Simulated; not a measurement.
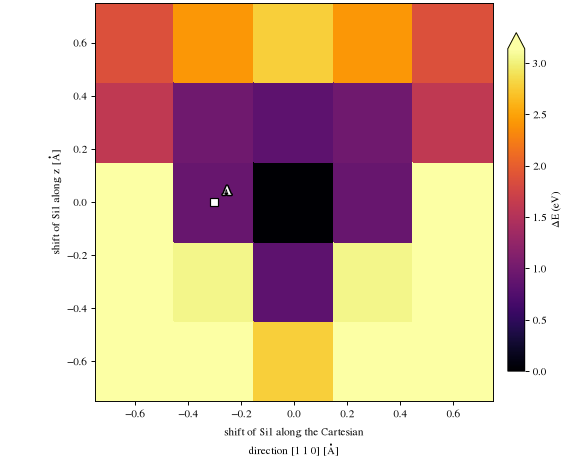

SiC (F-43m, No. 216; 2 atoms in the cell). Atom Si1 is moved over a plane while all other atoms and the cell stay fixed (its periodic images move with it) (x, y and z along the cube axes). First axis: shift of Si1 along the Cartesian direction [1 1 0]. Second axis: shift of Si1 along z. The scan uses a 5 × 5 grid; 13 points were computed and 12 follow by symmetry. Points are written as (first, second). Energies are in eV per cell, from the lowest grid point. The reference cell is the one listed in the database, not relaxed at this level. The k-mesh is coarse, so small energy differences aren't converged. These are results of DFT PBE, scalar-relativistic, plane waves, PAW, not measurements. Settings: cutoff 420 eV, k-mesh 4×4×4 (coarse), gaussian smearing 0.05 eV, no spin polarisation.

Drawn: one coloured cell a grid point, one colour for all values above the top of the scale, the point A.

Is A at rest? If not, where is it pushed?

Answer. A, at (−0.3 Å, 0.0 Å), is not a stationary point. The computed force is 7.1 eV/Å in the plane, pointing up and right in the picture (components 6.2 and 3.3 eV/Å).
